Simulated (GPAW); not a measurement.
# AlP (F-43m): refractive index against wavelength

The refractive index of AlP (F-43m) below the direct gap (3.34 eV on the mesh) is read from one computed spectrum, n = √(Re ε).

Symmetry: F-43m, No. 216, cubic system. Conventional cell: a = 5.451 Å, b = 5.451 Å, c = 5.451 Å, α = 90.00°, β = 90.00°, γ = 90.00°. Around P on site c lie 4 Al at 2.36 Å. Al on site a is surrounded by 4 P at 2.36 Å.

Method: GPAW 26.7.0, PBE, RPA, k-mesh 11×11×11, local fields up to 60 eV, Lorentzian half width 0.15 eV.

Launch of the response step: `OMP_NUM_THREADS=1 python df.py`. The run took 62 s, its band step included, on 1 thread of Arm Neoverse V1, with other jobs on the host.

| wavelength (nm) | photon energy E (eV) | n |
| --- | --- | --- |
| 1550 | 0.800 | 2.7760 |
| 1310 | 0.946 | 2.7890 |
| 1064 | 1.165 | 2.8131 |
| 850 | 1.459 | 2.8555 |
| 700 | 1.771 | 2.9157 |
| 633 | 1.959 | 2.9610 |
| 532 | 2.331 | ? |

In the single-oscillator model n² − 1 = E₀E_d/(E₀² − E²), so 1/(n² − 1) = E₀/E_d − E²/(E₀E_d) is linear in E².

Working, on the rows shown:

| x = E² (eV²) | y = 1/(n² − 1) |
| --- | --- |
| 0.639837 | 0.149116 |
| 0.895757 | 0.147525 |
| 1.35784 | 0.144644 |
| 2.12762 | 0.139784 |
| 3.13716 | 0.13331 |
| 3.83641 | 0.128741 |

Means: x̄ = 1.9991, ȳ = 0.14052. Σ(x − x̄)(y − ȳ) = -0.052, Σ(x − x̄)² = 8.164. Slope = -0.052 / 8.164 = -0.00637; intercept = ȳ − slope · x̄ = 0.15325. Turned back into n, the line misses the rows shown by at most 0.00077.

**Question.** Predict the last column of the withheld row from the fit.

**Answer.** At x = 5.4314 the line gives y = 0.11866, that is 3.0704. The run gave 3.0774, so the extrapolation is off by 0.007, 2 % of the range in the table.

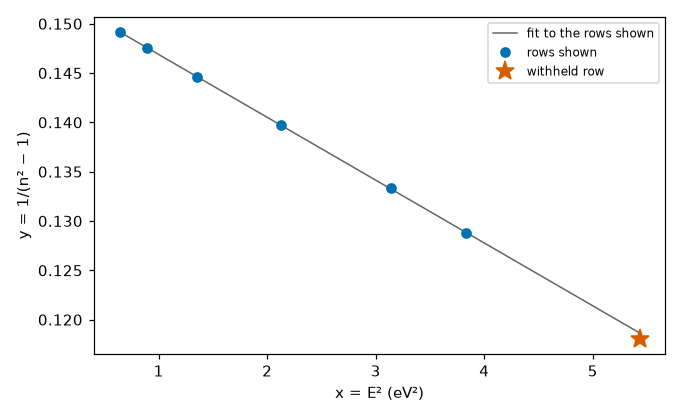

Refitted with all rows, the slope is -0.006466 and the intercept 0.15341. These give E₀ = √(intercept/−slope) = 4.87 eV and E_d = E₀/intercept = 31.8 eV; E₀ is 1.5 times the direct gap. The electronic limit at long wavelengths, without lattice vibrations, is n = √(1 + 1/intercept) = 2.742. The cell comes from an older database entry, whose edges can be off by a per cent or so. Excitons are left out; PBE gaps are as a rule too small. The values come from a sum over the points of one k-mesh and carry its error, which grows as the direct gap shrinks.
